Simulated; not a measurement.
# The hydrogen interstitial H_i (bond centre, by O) in ZnO (P6_3mc) at charge +1

One charge state (+1) of a hydrogen interstitial in ZnO (P6_3mc), run in a cell of 72 host atoms with 1 H put in.

Main program and level: unnamed code; plane-wave PAW DFT, r2SCAN; relaxation and single points of a defect supercell at fixed charge in a uniform background.

### 1. Starting point

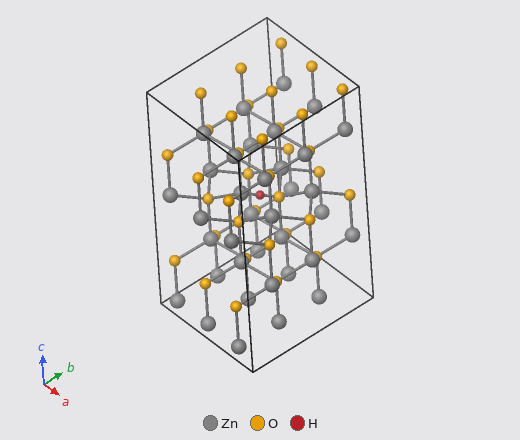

Start, viewed slightly off an axis; zinc grey, oxygen orange, hydrogen red.

The cell holds 73 atoms: 36 Zn, 36 O and 1 H. Cell: a = 9.705 Å, b = 9.705 Å, c = 10.424 Å, α = 90.0°, β = 90.0°, γ = 120.0°. It derives from ZnO (space group P6_3mc). Nearest the centre at fractional (0.500, 0.333, 0.470): H73 at 0.00 Å, Zn30 at 0.99 Å, O35 at 0.99 Å, O32 at 2.47 Å, Zn33 at 2.47 Å, O27 at 2.49 Å, O3 at 2.49 Å, Zn62 at 2.49 Å. The cell carries charge +1.

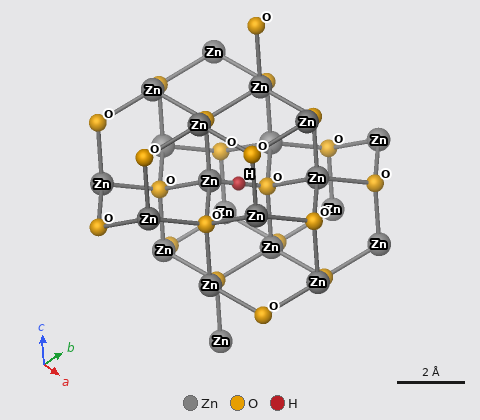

The atoms within 5 Å of the centre.

Screening for the image-charge correction: ε∞ = (5.30, 5.30, 5.34), ε0 = (10.07, 10.07, 10.93), from a response run on this crystal (DFPT, PBEsol) at that run's own cell.

The cell's shortest repeat is 9.7 Å.

### 2. Relaxing the atoms, r2SCAN

Random displacements of about 0.05 Å break the site symmetry at the start, so that the relaxation can reach a distorted minimum if there is one. Forces are taken at one point at (¼, ¼, ¼). The cell holds 1 electron fewer than the neutral one, with a uniform background that keeps it neutral on the whole.

Input file qp1.relax/input.yaml:

```yaml
crystal:
  lattice:
    - [9.70468648, 0.0, 0.0]
    - [-4.85234324, 8.40450503, 0.0]
    - [0.0, 0.0, 10.424417]
  atoms:
    - { symbol: Zn, position: [0.22222222, 0.11111111, 0.25020876] }
    - { symbol: Zn, position: [0.11111111, 0.22222222, 0.00020876] }
    - { symbol: O, position: [0.22222222, 0.11111111, 0.43994624] }
    - { symbol: O, position: [0.11111111, 0.22222222, 0.18994624] }
    - { symbol: Zn, position: [0.22222222, 0.11111111, 0.75020876] }
    - { symbol: Zn, position: [0.11111111, 0.22222222, 0.50020876] }
    - { symbol: O, position: [0.22222222, 0.11111111, 0.93994624] }
    - { symbol: O, position: [0.11111111, 0.22222222, 0.68994624] }
    - { symbol: Zn, position: [0.22222222, 0.44444444, 0.25020876] }
    - { symbol: Zn, position: [0.11111111, 0.55555556, 0.00020876] }
    - { symbol: O, position: [0.22222222, 0.44444444, 0.43994624] }
    - { symbol: O, position: [0.11111111, 0.55555556, 0.18994624] }
    - { symbol: Zn, position: [0.22222222, 0.44444444, 0.75020876] }
    - { symbol: Zn, position: [0.11111111, 0.55555556, 0.50020876] }
    - { symbol: O, position: [0.22222222, 0.44444444, 0.93994624] }
    - { symbol: O, position: [0.11111111, 0.55555556, 0.68994624] }
    - { symbol: Zn, position: [0.22222222, 0.77777778, 0.25020876] }
    - { symbol: Zn, position: [0.11111111, 0.88888889, 0.00020876] }
    - { symbol: O, position: [0.22222222, 0.77777778, 0.43994624] }
    - { symbol: O, position: [0.11111111, 0.88888889, 0.18994624] }
    - { symbol: Zn, position: [0.22222222, 0.77777778, 0.75020876] }
    - { symbol: Zn, position: [0.11111111, 0.88888889, 0.50020876] }
    - { symbol: O, position: [0.22222222, 0.77777778, 0.93994624] }
    - { symbol: O, position: [0.11111111, 0.88888889, 0.68994624] }
    - { symbol: Zn, position: [0.55555556, 0.11111111, 0.25020876] }
    - { symbol: Zn, position: [0.44444444, 0.22222222, 0.00020876] }
    - { symbol: O, position: [0.55555556, 0.11111111, 0.43994624] }
    - { symbol: O, position: [0.44444444, 0.22222222, 0.18994624] }
    - { symbol: Zn, position: [0.55555556, 0.11111111, 0.75020876] }
    - { symbol: Zn, position: [0.44444444, 0.22222222, 0.50020876] }
    - { symbol: O, position: [0.55555556, 0.11111111, 0.93994624] }
    - { symbol: O, position: [0.44444444, 0.22222222, 0.68994624] }
    - { symbol: Zn, position: [0.55555556, 0.44444444, 0.25020876] }
    - { symbol: Zn, position: [0.44444444, 0.55555556, 0.00020876] }
    - { symbol: O, position: [0.55555556, 0.44444444, 0.43994624] }
    - { symbol: O, position: [0.44444444, 0.55555556, 0.18994624] }
    - { symbol: Zn, position: [0.55555556, 0.44444444, 0.75020876] }
    - { symbol: Zn, position: [0.44444444, 0.55555556, 0.50020876] }
    - { symbol: O, position: [0.55555556, 0.44444444, 0.93994624] }
    - { symbol: O, position: [0.44444444, 0.55555556, 0.68994624] }
    - { symbol: Zn, position: [0.55555556, 0.77777778, 0.25020876] }
    - { symbol: Zn, position: [0.44444444, 0.88888889, 0.00020876] }
    - { symbol: O, position: [0.55555556, 0.77777778, 0.43994624] }
    - { symbol: O, position: [0.44444444, 0.88888889, 0.18994624] }
    - { symbol: Zn, position: [0.55555556, 0.77777778, 0.75020876] }
    - { symbol: Zn, position: [0.44444444, 0.88888889, 0.50020876] }
    - { symbol: O, position: [0.55555556, 0.77777778, 0.93994624] }
    - { symbol: O, position: [0.44444444, 0.88888889, 0.68994624] }
    - { symbol: Zn, position: [0.88888889, 0.11111111, 0.25020876] }
    - { symbol: Zn, position: [0.77777778, 0.22222222, 0.00020876] }
    - { symbol: O, position: [0.88888889, 0.11111111, 0.43994624] }
    - { symbol: O, position: [0.77777778, 0.22222222, 0.18994624] }
    - { symbol: Zn, position: [0.88888889, 0.11111111, 0.75020876] }
    - { symbol: Zn, position: [0.77777778, 0.22222222, 0.50020876] }
    - { symbol: O, position: [0.88888889, 0.11111111, 0.93994624] }
    - { symbol: O, position: [0.77777778, 0.22222222, 0.68994624] }
    - { symbol: Zn, position: [0.88888889, 0.44444444, 0.25020876] }
    - { symbol: Zn, position: [0.77777778, 0.55555556, 0.00020876] }
    - { symbol: O, position: [0.88888889, 0.44444444, 0.43994624] }
    - { symbol: O, position: [0.77777778, 0.55555556, 0.18994624] }
    - { symbol: Zn, position: [0.88888889, 0.44444444, 0.75020876] }
    - { symbol: Zn, position: [0.77777778, 0.55555556, 0.50020876] }
    - { symbol: O, position: [0.88888889, 0.44444444, 0.93994624] }
    - { symbol: O, position: [0.77777778, 0.55555556, 0.68994624] }
    - { symbol: Zn, position: [0.88888889, 0.77777778, 0.25020876] }
    - { symbol: Zn, position: [0.77777778, 0.88888889, 0.00020876] }
    - { symbol: O, position: [0.88888889, 0.77777778, 0.43994624] }
    - { symbol: O, position: [0.77777778, 0.88888889, 0.18994624] }
    - { symbol: Zn, position: [0.88888889, 0.77777778, 0.75020876] }
    - { symbol: Zn, position: [0.77777778, 0.88888889, 0.50020876] }
    - { symbol: O, position: [0.88888889, 0.77777778, 0.93994624] }
    - { symbol: O, position: [0.77777778, 0.88888889, 0.68994624] }
    - { symbol: H, position: [0.5, 0.333333, 0.470078] }
  host:
    repeats: [3, 3, 2]
    atoms:
      - { symbol: Zn, position: [0.66666667, 0.33333333, 0.50041752] }
      - { symbol: Zn, position: [0.33333333, 0.66666667, 0.00041752] }
      - { symbol: O, position: [0.66666667, 0.33333333, 0.87989248] }
      - { symbol: O, position: [0.33333333, 0.66666667, 0.37989248] }
total_charge: 1
basis:
  ecutwfc: 500
  xc_grid: 2
hamiltonian:
  xc: r2scan
  pseudopotentials: { kind: paw, paw: { folder: soft_1 } }
kpoints:
  mp_grid: { grid: [1, 1, 1], shift: [0.25, 0.25, 0.25] }
scf:
  occupations: { method: fixed }
  max_iter: 60
output:
  forces: true
  charged_corrections:
    epsilon: [5.3, 5.3, 5.34]
    static_epsilon: [10.07, 10.07, 10.93]
    defect_position: [0.5, 0.333333, 0.470078]
relax:
  f_tol: 0.02
  max_steps: 80
  random_displacement: { amplitude: 0.05, seed: 8942 }
checkpoint:
  write: "../qp1.relax.run"
  compress: false
  write_wavefunctions: true
  write_every: 100000
```

Command:

```sh
> dft run input.yaml --threads 8 --pin off --max-ram 15073MiB --backend cpu --events-out ev --progress --plain --runs-dir out
```

Numbers of over 12 decimals in the logs are rounded to 6 here.

Log:

```text
[... repeated set-up lines and file paths are left out, and long positions are rounded to six places ...]
Engine: dft, aarch64-unknown-linux-gnu
Pseudopotentials: kind: paw
Pseudopotential: Zn, paw, valence charge 12, recommended cutoff 500 eV (meta_gga), soft_1/Zn.paw
Pseudopotential: O, paw, valence charge 6, recommended cutoff 500 eV (meta_gga), soft_1/O.paw
Pseudopotential: H, paw, valence charge 1, recommended cutoff 500 eV (meta_gga), soft_1/H.paw
Functional definition: r2SCAN
  parameter k0 = 0.174
  parameter k1 = 0.065
  parameter a1 = 4.9479
  exchange = r2scan_x(k0 = k0, k1 = k1, a1 = a1)
  correlation = r2scan_c
Crystal: 73 atoms, lattice volume = 850.248 Å³
Basis set: ecut = 500 eV, 21561 PW (Γ), exchange–correlation on 144×144×160 points (8 copies of the dense FFT grid, shifted against one another)
Bands: 397, of which v1, the nominal top of the filled ones, is band 324 counted from 1 (323 counted from 0)
Symmetry: 1 space group operations
k-points: 1
Non-local potential: Zn, projectors of the file, l = 0: 2, l = 1: 2, l = 2: 3, l = 3: 1
Non-local potential: O, projectors of the file, l = 0: 2, l = 1: 2, l = 2: 1
Non-local potential: H, projectors of the file, l = 0: 2, l = 1: 1
PAW form: soft (Blöchl's): semilocal exchange-correlation on the pseudo side does not see the compensation charge
PAW frozen core: Zn, regenerated for the run's functional (the file was generated under x = pbe(κ = 0.804, μ = 0.219515), c = pbe(β = 0.066725))
PAW frozen core: O, regenerated for the run's functional (the file was generated under x = pbe(κ = 0.804, μ = 0.219515), c = pbe(β = 0.066725))
PAW one-centre angular grid: Zn, 590 points (default); XC on 160 Gauss nodes
PAW one-centre angular grid: O, 302 points (default); XC on 160 Gauss nodes
PAW one-centre angular grid: H, 302 points (default); XC on 160 Gauss nodes
Initial density: superposition of atomic densities (chi_scale 0.1, normalization cell, long waves kept (reshape's long-wave potential 0.07 eV rms))
Initial wavefunctions: pseudopotential atomic-orbital guess
Functional: x = r2scan, c = r2scan; τ floored in thin density (d = 2e-4 eV/Å³)
SCF iter   1: F=—  HF=-140255.281931 eV  |F-HF|=—  |Δ(HF+E_count)|=         —  Δρ=1.32e-1  dr2=7.87e1  dr2_τ=1.75e0  ethr=3.10e-3  ⟨swp⟩=5.0  Hψ=1658  notcnv=0  defer=70
preconditioner: auto → Resta (q_TF=auto, 2.608 Å⁻¹)  ε∞=5.6  [insulator: Δε(μ)=3.253 eV  Ē_g=15.055 eV  n_scr=242 (ndim 8)  ℏωp=32.4 eV  f_vac=0.000  ε∞_Penn≈5.6]
SCF iter   2: F=—  HF=-140234.630760 eV  |F-HF|=—  |Δ(HF+E_count)|=    2.07e1  Δρ=3.23e-2  dr2=7.74e0  dr2_τ=3.44e-1  ethr=3.10e-3  ⟨swp⟩=3.0  Hψ=1011  notcnv=0  defer=71
SCF iter   3: F=—  HF=-140233.533739 eV  |F-HF|=—  |Δ(HF+E_count)|=    1.10e0  Δρ=2.16e-2  dr2=3.32e0  dr2_τ=7.54e-2  ethr=1.19e-3  ⟨swp⟩=2.0  Hψ=756  notcnv=0  defer=71
SCF iter   4: F=—  HF=-140233.536271 eV  |F-HF|=—  |Δ(HF+E_count)|=   2.53e-3  Δρ=8.60e-3  dr2=3.24e-1  dr2_τ=1.06e-2  ethr=5.12e-4  ⟨swp⟩=3.0  Hψ=945  notcnv=0  defer=71
SCF iter   5: F=—  HF=-140233.776441 eV  |F-HF|=—  |Δ(HF+E_count)|=   2.40e-1  Δρ=3.39e-3  dr2=7.22e-2  dr2_τ=2.47e-3  ethr=4.99e-5  ⟨swp⟩=3.0  Hψ=1048  notcnv=0  defer=71
SCF iter   6: F=—  HF=-140233.744605 eV  |F-HF|=—  |Δ(HF+E_count)|=   3.18e-2  Δρ=1.49e-3  dr2=1.07e-2  dr2_τ=2.25e-4  ethr=1.11e-5  ⟨swp⟩=3.0  Hψ=944  notcnv=0  defer=71
SCF iter   7: F=—  HF=-140233.748281 eV  |F-HF|=—  |Δ(HF+E_count)|=   3.68e-3  Δρ=5.10e-4  dr2=1.62e-3  dr2_τ=1.63e-4  ethr=1.65e-6  ⟨swp⟩=2.0  Hψ=758  notcnv=0  defer=71
SCF iter   8: F=—  HF=-140233.749016 eV  |F-HF|=—  |Δ(HF+E_count)|=   7.35e-4  Δρ=2.18e-4  dr2=2.13e-4  dr2_τ=1.91e-5  ethr=2.49e-7  ⟨swp⟩=3.0  Hψ=697  notcnv=0  defer=71
SCF iter   9: F=—  HF=-140233.748990 eV  |F-HF|=—  |Δ(HF+E_count)|=   2.54e-5  Δρ=5.53e-5  dr2=2.41e-5  dr2_τ=9.05e-7  ethr=3.29e-8  ⟨swp⟩=3.0  Hψ=653  notcnv=0  defer=71
SCF iter  10: F=—  HF=-140233.748998 eV  |F-HF|=—  |Δ(HF+E_count)|=   7.27e-6  Δρ=4.27e-5  dr2=1.01e-5  dr2_τ=8.86e-7  ethr=1.54e-9  ⟨swp⟩=5.0  Hψ=1487  notcnv=0
SCF iter  11: F=-140233.748993 eV  HF=-140233.748995 eV  |F-HF|=1.72e-6  |Δ(HF+E_count)|=   2.61e-6  Δρ=1.91e-5  dr2=1.78e-6  dr2_τ=1.15e-7  ethr=1.54e-9  ⟨swp⟩=5.0  Hψ=1373  notcnv=0
SCF 1 converged in 11 iterations: F = -140233.748993 eV  dr2 = 1.78e-6
  greatest PAW one-centre occupation: 0.989 electrons in one spin orbital (limit 2), on the Zn atom at site 29 (counted from 0), in its partial waves of l = 2
relax step   1: F+E_penalty+E_count = -140233.74899338 eV  Δ(F+E_penalty+E_count) = +0.000e0 eV  max|allowed force component| = 2.765e1 eV/Å  Δτ_max = 0.0000 Å  (11 SCF iters, dr2 threshold 1.00e-5 eV, accepted)
[... the SCF cycles and remarks between the steps are left out from here to the last step ...]
relax step   2: F+E_penalty+E_count = -140238.11595917 eV  Δ(F+E_penalty+E_count) = -4.367e0 eV  max|allowed force component| = 1.297e1 eV/Å  Δτ_max = 0.1207 Å  (7 SCF iters, dr2 threshold 1.00e-4 eV, accepted)
relax step   3: F+E_penalty+E_count = -140240.07434518 eV  Δ(F+E_penalty+E_count) = -1.958e0 eV  max|allowed force component| = 7.665e0 eV/Å  Δτ_max = 0.2000 Å  (7 SCF iters, dr2 threshold 1.00e-4 eV, accepted)
relax step   4: F+E_penalty+E_count = -140241.37516756 eV  Δ(F+E_penalty+E_count) = -1.301e0 eV  max|allowed force component| = 1.902e0 eV/Å  Δτ_max = 0.2000 Å  (6 SCF iters, dr2 threshold 1.00e-4 eV, accepted)
relax step   5: F+E_penalty+E_count = -140241.61347870 eV  Δ(F+E_penalty+E_count) = -2.383e-1 eV  max|allowed force component| = 7.333e-1 eV/Å  Δτ_max = 0.2000 Å  (6 SCF iters, dr2 threshold 1.00e-4 eV, accepted)
relax step   6: F+E_penalty+E_count = -140241.65766804 eV  Δ(F+E_penalty+E_count) = -4.419e-2 eV  max|allowed force component| = 3.147e-1 eV/Å  Δτ_max = 0.1473 Å  (6 SCF iters, dr2 threshold 3.36e-5 eV, accepted)
relax step   7: F+E_penalty+E_count = -140241.68184176 eV  Δ(F+E_penalty+E_count) = -2.417e-2 eV  max|allowed force component| = 2.784e-1 eV/Å  Δτ_max = 0.1306 Å  (7 SCF iters, dr2 threshold 1.47e-5 eV, accepted)
relax step   8: F+E_penalty+E_count = -140241.68442255 eV  Δ(F+E_penalty+E_count) = -2.581e-3 eV  max|allowed force component| = 5.126e-1 eV/Å  Δτ_max = 0.0961 Å  (6 SCF iters, dr2 threshold 1.43e-5 eV, accepted)
relax step   9: F+E_penalty+E_count = -140241.69305035 eV  Δ(F+E_penalty+E_count) = -8.628e-3 eV  max|allowed force component| = 8.837e-2 eV/Å  Δτ_max = 0.0851 Å  (4 SCF iters, dr2 threshold 1.00e-4 eV, accepted)
relax step  10: F+E_penalty+E_count = -140241.69517404 eV  Δ(F+E_penalty+E_count) = -2.124e-3 eV  max|allowed force component| = 1.265e-1 eV/Å  Δτ_max = 0.0232 Å  (7 SCF iters, dr2 threshold 4.88e-7 eV, accepted)
relax step  11: F+E_penalty+E_count = -140241.69616098 eV  Δ(F+E_penalty+E_count) = -9.869e-4 eV  max|allowed force component| = 6.316e-2 eV/Å  Δτ_max = 0.0848 Å  (7 SCF iters, dr2 threshold 1.00e-6 eV, accepted)
relax step  12: F+E_penalty+E_count = -140241.69641088 eV  Δ(F+E_penalty+E_count) = -2.499e-4 eV  max|allowed force component| = 1.702e-2 eV/Å  Δτ_max = 0.0187 Å  (6 SCF iters, dr2 threshold 9.95e-7 eV, accepted)
iter 1 solved again at ethr=6.57e-11 eV; its pass at ethr=3.10e-3 eV (dr2=4.26e-7 eV) is discarded
SCF iter   1: F=—  HF=-140241.696411 eV  |F-HF|=—  |Δ(HF+E_count)|=         —  Δρ=7.30e-6  dr2=4.26e-7  dr2_τ=1.36e-8  ethr=6.57e-11  ⟨swp⟩=1.0  Hψ=999  notcnv=0  defer=67
SCF iter   2: F=—  HF=-140241.696411 eV  |F-HF|=—  |Δ(HF+E_count)|=   7.32e-8  Δρ=3.30e-6  dr2=1.46e-7  dr2_τ=3.86e-9  ethr=6.57e-11  ⟨swp⟩=2.0  Hψ=654  notcnv=0  defer=67
SCF iter   3: F=-140241.696411 eV  HF=-140241.696411 eV  |F-HF|=1.05e-8  |Δ(HF+E_count)|=   1.86e-9  Δρ=2.16e-6  dr2=7.53e-8  dr2_τ=1.13e-9  ethr=1.54e-11  ⟨swp⟩=4.0  Hψ=1258  notcnv=0
SCF 13 converged in 3 iterations: F = -140241.696411 eV  dr2 = 7.53e-8
relax step  13: F+E_penalty+E_count = -140241.69641113 eV  Δ(F+E_penalty+E_count) = -2.485e-7 eV  max|allowed force component| = 1.695e-2 eV/Å  Δτ_max = 0.0000 Å  (3 SCF iters, accepted)
NSCF: frozen V_eff on 1 k-points
the band table was solved once a step of the walk had ended and its energy, with any forces and stress, was formed, with the checks that follow a solve (1498 applications of the Hamiltonian). They found nothing against the state; [...]
iter 1 solved again at ethr=1.16e-11 eV; its pass at ethr=3.10e-3 eV (dr2=7.53e-8 eV) is discarded
SCF iter   1: F=—  HF=-140241.696411 eV  |F-HF|=—  |Δ(HF+E_count)|=         —  Δρ=2.16e-6  dr2=7.52e-8  dr2_τ=1.13e-9  ethr=1.16e-11  ⟨swp⟩=1.0  Hψ=1103  notcnv=0
SCF iter   2: F=-140241.696411 eV  HF=-140241.696411 eV  |F-HF|=5.56e-9  |Δ(HF+E_count)|=   3.09e-9  Δρ=1.52e-6  dr2=4.03e-8  dr2_τ=5.47e-10  ethr=1.16e-11  ⟨swp⟩=3.0  Hψ=1001  notcnv=0
SCF 14 converged in 2 iterations: F = -140241.696411 eV  dr2 = 4.03e-8
NSCF: frozen V_eff on 1 k-points
the band table was solved once a step of the walk had ended and its energy, with any forces and stress, was formed, with the checks that follow a solve (1117 applications of the Hamiltonian). They found nothing against the state; [...]
SCF converged after 2 iterations
Free energy (F): -140241.696411 eV
Harris-Foulkes:  -140241.696411 eV  (|F-HF|=5.56e-9)
Internal energy: -140241.696411 eV  (E = F + TS)
E sigma→0 (E₀):  -140241.696411 eV
Fermi energy:    6.753989 eV
--- Per-component energies (eV) ---
  E_band       = 852.579739
  E_kinetic    = 11346.855609
  E_local      = -80242.665508  (includes V_loc(G=0)·N_el)
  E_nonlocal   = 31806.322427
  E_hartree    = 30282.806721
  E_xc         = -5046.857476
  E_vxc        = -5488.778478  (∫ρ·V_xc dr)
  E_paw        = -75001.517407  (= ΣΔE_a)
  E_vpaw       = -17458.169192  (= ΣTr[D̂ρ^β])
  E_aug_tail   = 0.011643  (compensation charges beyond the density's cutoff)
  E_vtau       = 323.389929  (kinetic-family band-sum trace: ∫τ·v_τ [+ j·A + Jᵃ·Aᵃ] dr)
  E_ewald      = -53378.928333
  E_core_change = -7.724088  (= ΣΔE_core)
  E_smearing   = -0.000000  (= −TS)
  E_closure    = 0.000000  (closes the sum)
  E_deformation_potential = 14.165285  (in the stress; not in F)
  Σ components = -140241.696411   (vs F -140241.696411, Δ=0.00e0)
--- Forces (eV/Å), atoms counted from 1 ---
  atom   1  Zn    -0.00454319     0.00412823     0.00840185
  atom   2  Zn     0.00053018     0.00194604    -0.00563882
  atom   3  O     -0.00110271    -0.00399179    -0.00532788
  [... 23 atoms left out ...]
  atom  27  O     -0.00023451    -0.00491114    -0.00514907
  [... 2 atoms left out ...]
  atom  30  Zn    -0.00027521     0.00074426     0.00328048
  [... 1 atom left out ...]
  atom  32  O      0.00130236    -0.00258177     0.00292110
  atom  33  Zn    -0.00439197    -0.00864953    -0.00553351
  [... 1 atom left out ...]
  atom  35  O      0.00257591    -0.00730079    -0.00028930
  [... 1 atom left out ...]
  atom  37  Zn    -0.00492793    -0.00470655    -0.01459722
  atom  38  Zn     0.00219079    -0.00354109     0.01693808
  [... 23 atoms left out ...]
  atom  62  Zn    -0.00414603     0.00180088     0.01045913
  [... 10 atoms left out ...]
  atom  73  H      0.00004123     0.00591136    -0.00321003
  max |Σ_I F_I| component: 1.23e-3 eV/Å
--- Charged-cell corrections in eV (Makov–Payne, q = +1.000 e, ε = [10.070, 10.070, 10.930]) ---
  F (periodic)     = -140241.696411  (uncorrected; the corrections below are reported, never added to it)
  E_corr1          = +0.209311  (monopole, q²α_M/2ε̄L, of the cell on which ε is isotropic)
  F Makov-Payne    = -140241.487100  (F + E_corr1; no measured alignment; for a localised charge, not one spread in a band: unchecked)
  no potential alignment in this run, which stands beside a crystal: run the host's input off dft write-host-input, and read the two finished runs by dft place-levels (neither reads a slab, a wire or a sheet, whose cell leaves a vacuum)
--- Band table (eV) ---
  k-point 0: bands = ["-14.0750", "-12.1388", "-12.0139", "-11.9681", [... 389 left out ...] "17.7988", "17.8490", "17.8807", "17.8987"]
--- Relaxed structure (13 steps of the walk, 13 accepted, 0 SCFs on fresh bases) ---
  F+E_penalty+E_count = -140241.69641113 eV   max|allowed force component| = 1.695e-2 eV/Å
  atoms:
    - { symbol: Zn, position: [0.225065, 0.113775, 0.249212] }
    - { symbol: Zn, position: [0.110102, 0.224138, 0.002747] }
    - { symbol: O, position: [0.221308, 0.108894, 0.441270] }
    [... 23 atoms left out ...]
    - { symbol: O, position: [0.554555, 0.108082, 0.441150] }
    [... 2 atoms left out ...]
    - { symbol: Zn, position: [0.406837, 0.145653, 0.530631] }
    [... 1 atom left out ...]
    - { symbol: O, position: [0.442129, 0.217105, 0.701360] }
    - { symbol: Zn, position: [0.562094, 0.456584, 0.226422] }
    [... 1 atom left out ...]
    - { symbol: O, position: [0.564738, 0.465890, 0.426579] }
    [... 1 atom left out ...]
    - { symbol: Zn, position: [0.555727, 0.444441, 0.751480] }
    - { symbol: Zn, position: [0.437996, 0.560589, 0.502702] }
    [... 23 atoms left out ...]
    - { symbol: Zn, position: [0.786086, 0.558152, 0.502260] }
    [... 10 atoms left out ...]
    - { symbol: H, position: [0.501879, 0.351211, 0.429732] }
```

Run time: 4.4 min. Hardware: 8 threads of Arm Neoverse V1, shared host; peak memory 3 GiB.

[end of part 1 of 2]

[Logs are printed without paths, hosts, clocks, repeated set-up lines and the standing remarks that a program may print on its own settings, such as how far it seeks lower states.]

[Hosts, paths, dates, database ids (printed as entryN), source tags and the programs' standing remarks are cut or masked in the printed files.]

[A defect's name tells the site on which it was built; relaxed atoms can leave that site.]

[For some hosts the program warned that the k-mesh of the response run may be too coarse for force constants and the static dielectric constant; such warnings are not shown here.]
